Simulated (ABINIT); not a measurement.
**ZrNbB₂: positron calculation (part 1 of 2)**

- system: ZrNbB₂ (P1, 4 atoms in the cell)
- method: Kohn-Sham DFT of a periodic cell, PBEsol, JTH PAW PBE v2.0, no spin polarisation (ABINIT 10.8.3)

The structure derives from a Materials Project entry.

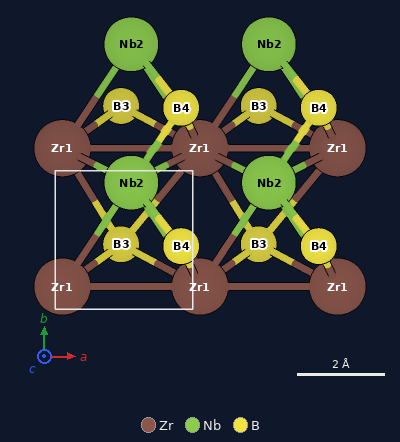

*The input geometry (ball-and-stick view of the cell of the calculation, set on other vectors, repeated 2 × 2 × 1, along the c axis; atoms are numbered from 1 in the order of the input). An atom can appear more than once, as a periodic image.*

## The input
```
# Datasets
ndtset 2

# Pseudopotentials
pp_dirpath "./"
pseudos "Zr.GGA_PBE-JTH.xml, Nb.GGA_PBE-JTH.xml, B.GGA_PBE-JTH.xml"

# Structure
acell 3*1.0
rprim
     6.0338463831     0.0000000000     0.0000000000
     0.0000000000     3.2379058748     8.6775392163
     0.0000000000    -3.2379058748     8.6775392163
ntypat 3
znucl 40 41 5
natom 4
typat 1 2 3 3
chkprim 0
chksymtnons 0
tolsym 1.0e-6
xred
   0.9475621000   0.1878880700   0.1628120900
   0.4467925800   0.8206828900   0.9138932900
   0.5210538600   0.5909784200   0.4681441900
   0.0845914600   0.4004496300   0.4551494300

# Plane-wave basis
ecut 16.0
pawecutdg 32.0
pawovlp 30

# Exchange and correlation
ixc -116133

# SCF cycle
nstep 80

# Output
iomode 3
prteig 0
prtebands 0
prtwf 0

# Dataset 1: electrons
kptopt1 1
ngkpt1 6 6 6
nshiftk1 1
shiftk1 0.0 0.0 0.0
nband1 20
occopt1 3
tsmear1 0.00183747
tolvrs1 1.0e-10
prtden1 1

# Dataset 2: positron in the electrons' density
positron2 1
ixcpositron2 11
getden2 1
kptopt2 0
nkpt2 1
kpt2 0.0 0.0 0.0
nband2 1
occopt2 2
occ2 1.0
posocc2 1.0
toldfe2 1.0e-7
nline2 10
nnsclo2 2
optforces2 0
optstress2 0
prtden2 0
```

Run on 1 thread of Arm Neoverse V1, 24 GiB of memory available, shared host.

Launch command:
```bash
abinit run.abi > log 2>&1
```

## Log
```
.Version 10.8.3 of ABINIT
 DATASET    1 : space group P1 (#  1); Bravais aP (primitive triclinic)
================================================================================
 Values of the parameters that define the memory need for DATASET  1.
     intxc =       0    ionmov =       0      iscf =      17    lmnmax =      18
     lnmax =       6     mgfft =      36  mpssoang =       3    mqgrid =    3001
     natom =       4  nloc_mem =       2    nspden =       1   nspinor =       1
    nsppol =       1      nsym =       1    n1xccc =       1    ntypat =       3
    occopt =       3   xclevel =       2
       mpw =        1049          nfft =       31104          nkpt =         112
 PAW method is used; the additional fine FFT grid is defined by:
   mgfftf=        48    nfftf =     73728
================================================================================
================================================================================

 DATASET    2 : space group P1 (#  1); Bravais aP (primitive triclinic)
================================================================================
 Values of the parameters that define the memory need for DATASET  2.
     intxc =       0    ionmov =       0      iscf =      17    lmnmax =      18
     lnmax =       6     mgfft =      36  mpssoang =       3    mqgrid =    3001
     natom =       4  nloc_mem =       2    nspden =       1   nspinor =       1
    nsppol =       1      nsym =       1    n1xccc =       1    ntypat =       3
    occopt =       2   xclevel =       2
       mpw =         517          nfft =       31104          nkpt =           1
 PAW method is used; the additional fine FFT grid is defined by:
   mgfftf=        48    nfftf =     73728
================================================================================
================================================================================

--------------------------------------------------------------------------------
------------- Echo of variables that govern the present computation ------------
--------------------------------------------------------------------------------
 -outvars: echo values of preprocessed input variables --------
            acell      1.0000000000E+00  1.0000000000E+00  1.0000000000E+00 Bohr
              amu      9.12240000E+01  9.29063800E+01  1.08110000E+01
          chkprim           0
      chksymtnons           0
             ecut      1.60000000E+01 Hartree
           getden1          0
           getden2          1
                       outvar_i_n : Printing only first  50 k-points.
              ixc     -116133
      ixcpositron1          1
      ixcpositron2         11
           jdtset        1    2
                       outvar_i_n : Printing only first  50 k-points.
           kptopt1          1
           kptopt2          0
         kptrlatt        6    0    0      0    6    0      0    0    6
          kptrlen1     3.62030783E+01
          kptrlen2     3.00000000E+01
            natom           4
            nband1         20
            nband2          1
           ndtset           2
            ngfft          24      36      36
          ngfftdg          32      48      48
             nkpt1        112
             nkpt2          1
            nline1          4
            nline2         10
           nnsclo1          0
           nnsclo2          2
            nstep          80
             nsym           1
           ntypat           3
                       prtocc : prtvol=0, do not print more k-points.
           occopt1          3
           occopt2          2
        optforces1          2
        optforces2          0
        optstress1          1
        optstress2          0
        pawecutdg      3.20000000E+01 Hartree
          pawovlp      3.0000000000E+01
         positron1          0
         positron2          1
           prtden1          1
           prtden2          0
        prtebands           0
           prteig           0
            prtwf           0
            rprim      6.0338463831E+00  0.0000000000E+00  0.0000000000E+00
                       0.0000000000E+00  3.2379058748E+00  8.6775392163E+00
                       0.0000000000E+00 -3.2379058748E+00  8.6775392163E+00
           shiftk1     0.00000000E+00  0.00000000E+00  0.00000000E+00
           shiftk2     5.00000000E-01  5.00000000E-01  5.00000000E-01
          spgroup           1
           toldfe1     0.00000000E+00 Hartree
           toldfe2     1.00000000E-07 Hartree
           tolsym      1.00000000E-06
           tolvrs1     1.00000000E-10
           tolvrs2     0.00000000E+00
           tsmear1     1.83747000E-03 Hartree
           tsmear2     1.00000000E-02 Hartree
            typat      1  2  3  3
           useylm           1
                       outvars : Printing only first  50 k-points.
           xangst      3.0255411467E+00  4.2965836078E-02  1.6103997028E+00
                       1.4265970904E+00 -1.5970912272E-01  7.9650974918E+00
                       1.6637114265E+00  2.1046736323E-01  4.8634444204E+00
                       2.7009833222E-01 -9.3724059451E-02  3.9288732345E+00
            xcart      5.7174441498E+00  8.1193662958E-02  3.0432143916E+00
                       2.6958777928E+00 -3.0180650175E-01  1.5051852826E+01
                       3.1439589486E+00  3.9772567494E-01  9.1905779831E+00
                       5.1041187496E-01 -1.7711280377E-01  7.4244943966E+00
             xred      9.4756210000E-01  1.8788807000E-01  1.6281209000E-01
                       4.4679258000E-01  8.2068289000E-01  9.1389329000E-01
                       5.2105386000E-01  5.9097842000E-01  4.6814419000E-01
                       8.4591460000E-02  4.0044963000E-01  4.5514943000E-01
            znucl       40.00000   41.00000    5.00000

================================================================================

 chkinp: Checking input parameters for consistency, jdtset=   1.

 chkinp: Checking input parameters for consistency, jdtset=   2.

================================================================================
== DATASET  1 ==================================================================

--- !DatasetInfo
iteration_state: {dtset: 1, }
dimensions: {natom: 4, nkpt: 112, mband: 20, nsppol: 1, nspinor: 1, nspden: 1, mpw: 1049, }
cutoff_energies: {ecut:  16.0, pawecutdg:  32.0, }
electrons: {nelect:   3.10000000E+01, charge:   0.00000000E+00, occopt:   3.00000000E+00, tsmear:   1.83747000E-03, }
meta: {optdriver: 0, ionmov: 0, optcell: 0, iscf: 17, paral_kgb: 0, }
...

 Real(R)+Recip(G) space primitive vectors, cartesian coordinates (Bohr,Bohr^-1):
 R(1)=  6.0338464  0.0000000  0.0000000  G(1)=  0.1657318  0.0000000  0.0000000
 R(2)=  0.0000000  3.2379059  8.6775392  G(2)=  0.0000000  0.1544208  0.0576200
 R(3)=  0.0000000 -3.2379059  8.6775392  G(3)=  0.0000000 -0.1544208  0.0576200
 Unit cell volume ucvol=  3.3906663E+02 bohr^3
 Angles (23,13,12)=  4.09247529E+01  9.00000000E+01  9.00000000E+01 degrees

 Coarse grid specifications (used for wave-functions):

 getcut: wavevector=  0.0000  0.0000  0.0000  ngfft=  24  36  36
         ecut(hartree)=     16.000   => boxcut(ratio)=   2.15985

 Fine grid specifications (used for densities):

 getcut: wavevector=  0.0000  0.0000  0.0000  ngfft=  32  48  48
         ecut(hartree)=     32.000   => boxcut(ratio)=   2.03523

--- Pseudopotential description ------------------------------------------------
- pspini: atom type   1  psp file is ./Zr.GGA_PBE-JTH.xml
 Pseudopotential format is: paw10
 basis_size (lnmax)=  6 (lmn_size= 18), orbitals=   0   0   1   1   2   2
 Spheres core radius: rc_sph= 2.22030268
 Shapefunction is BESSEL type: shapef(r,l)=aa(1,l)*jl(q(1,l)*r)+aa(2,l)*jl(q(2,l)*r)
 Radius for shape functions =  2.22030268
 Compensation charge density is not taken into account in XC energy/potential

- pspini: atom type   2  psp file is ./Nb.GGA_PBE-JTH.xml
 Pseudopotential format is: paw10
 basis_size (lnmax)=  6 (lmn_size= 18), orbitals=   0   0   1   1   2   2
 Spheres core radius: rc_sph= 2.22094190
 Shapefunction is BESSEL type: shapef(r,l)=aa(1,l)*jl(q(1,l)*r)+aa(2,l)*jl(q(2,l)*r)
 Radius for shape functions =  1.90969629
 Compensation charge density is not taken into account in XC energy/potential

- pspini: atom type   3  psp file is ./B.GGA_PBE-JTH.xml
 Pseudopotential format is: paw10
 basis_size (lnmax)=  4 (lmn_size=  8), orbitals=   0   0   1   1
 Spheres core radius: rc_sph= 1.70616958
 Shapefunction is SIN type: shapef(r)=[sin(pi*r/rshp)/(pi*r/rshp)]**2
 Radius for shape functions =  1.40269776
 Compensation charge density is not taken into account in XC energy/potential

   1.22912950E+03                                ecore*ucvol(ha*bohr**3)
--------------------------------------------------------------------------------

================================================================================

--- !BeginCycle
iteration_state: {dtset: 1, }
solver: {iscf: 17, nstep: 80, nline: 4, wfoptalg: 10, }
tolerances: {tolvrs: 1.00E-10, }
...

     iter   Etot(hartree)      deltaE(h)  residm     nres2
 ETOT  1  -110.56035091324    -1.106E+02 5.161E-01 2.510E+01
 ETOT  2  -110.77036593217    -2.100E-01 2.391E-02 4.103E+00
 ETOT  3  -110.76296579972     7.400E-03 5.339E-03 5.436E-01
 ETOT  4  -110.76303027449    -6.447E-05 9.324E-03 6.080E-02
 ETOT  5  -110.76281202335     2.183E-04 3.096E-03 3.665E-03
 ETOT  6  -110.76280891506     3.108E-06 3.643E-03 2.976E-04
 ETOT  7  -110.76280890250     1.256E-08 2.535E-03 1.616E-05
 ETOT  8  -110.76280884578     5.672E-08 1.226E-03 8.827E-07
 ETOT  9  -110.76280884463     1.154E-09 7.544E-04 2.695E-08
 ETOT 10  -110.76280884457     5.571E-11 1.228E-03 4.862E-09
 ETOT 11  -110.76280884460    -3.253E-11 7.691E-04 2.598E-10
 ETOT 12  -110.76280884459     8.484E-12 9.386E-04 3.978E-11

 At SCF step   12       nres2   =  3.98E-11 < tolvrs=  1.00E-10 =>converged.

 Cartesian components of stress tensor (hartree/bohr^3)
  sigma(1 1)= -1.72785224E-04  sigma(3 2)=  2.72634951E-04
  sigma(2 2)= -4.48076894E-04  sigma(3 1)=  3.02416519E-06
  sigma(3 3)= -5.09483136E-04  sigma(2 1)= -1.32751348E-04

--- !ResultsGS
iteration_state: {dtset: 1, }
comment   : Summary of ground state results
lattice_vectors:
- [  6.0338464,   0.0000000,   0.0000000, ]
- [  0.0000000,   3.2379059,   8.6775392, ]
- [  0.0000000,  -3.2379059,   8.6775392, ]
lattice_lengths: [   6.03385,    9.26195,    9.26195, ]
lattice_angles: [ 40.925,  90.000,  90.000, ] # degrees, (23, 13, 12)
lattice_volume:   3.3906663E+02
convergence: {deltae:  8.484E-12, res2:  3.978E-11, residm:  9.386E-04, diffor: null, }
etotal    :  -1.10762809E+02
entropy   :   0.00000000E+00
fermie    :   4.45299052E-01
cartesian_stress_tensor: # hartree/bohr^3
- [ -1.72785224E-04,  -1.32751348E-04,   3.02416519E-06, ]
- [ -1.32751348E-04,  -4.48076894E-04,   2.72634951E-04, ]
- [  3.02416519E-06,   2.72634951E-04,  -5.09483136E-04, ]
pressure_GPa:   1.1085E+01
xred      :
- [  9.4756E-01,   1.8789E-01,   1.6281E-01, Zr]
- [  4.4679E-01,   8.2068E-01,   9.1389E-01, Nb]
- [  5.2105E-01,   5.9098E-01,   4.6814E-01,  B]
- [  8.4591E-02,   4.0045E-01,   4.5515E-01,  B]
cartesian_forces: # hartree/bohr
- [  1.70625260E-02,  -1.03125529E-02,  -7.50631269E-02, ]
- [  5.61477771E-02,   7.90991301E-02,  -3.45362998E-02, ]
- [  7.02636394E-03,  -5.64379206E-02,   6.52550400E-02, ]
- [ -8.02366670E-02,  -1.23486566E-02,   4.43443868E-02, ]
force_length_stats: {min:   7.76656396E-02, max:   1.02966020E-01, mean:   8.99239897E-02, }
...

 Integrated electronic density in atomic spheres:
 ------------------------------------------------
 Atom  Sphere_radius  Integrated_density
    1        2.22030          9.09320398
    2        2.22094         10.36587530
    3        1.70617          1.79544777
    4        1.70617          1.85603834

================================================================================

 ----iterations are completed or convergence reached----

 Mean square residual over all n,k,spin=   12.984E-07; max=  93.863E-05
 reduced coordinates (array xred) for    4 atoms
       0.947562100000      0.187888070000      0.162812090000
       0.446792580000      0.820682890000      0.913893290000
       0.521053860000      0.590978420000      0.468144190000
       0.084591460000      0.400449630000      0.455149430000
 rms dE/dt=  4.5922E-01; max dE/dt=  6.8476E-01; dE/dt below (all hartree)
    1      -0.102956131813      0.684760659983      0.617979392343
    2      -0.338790532991      0.043580914141      0.555812873806
    3      -0.042399471935     -0.383506137164     -0.748986602615
    4       0.484132251588     -0.344810010730     -0.424776702877
```

Run time: the ABINIT run behind this (4 atoms in its input) took 1.9 min of wall time on one thread of Arm Neoverse V1. The machine was shared, so the time is rough.
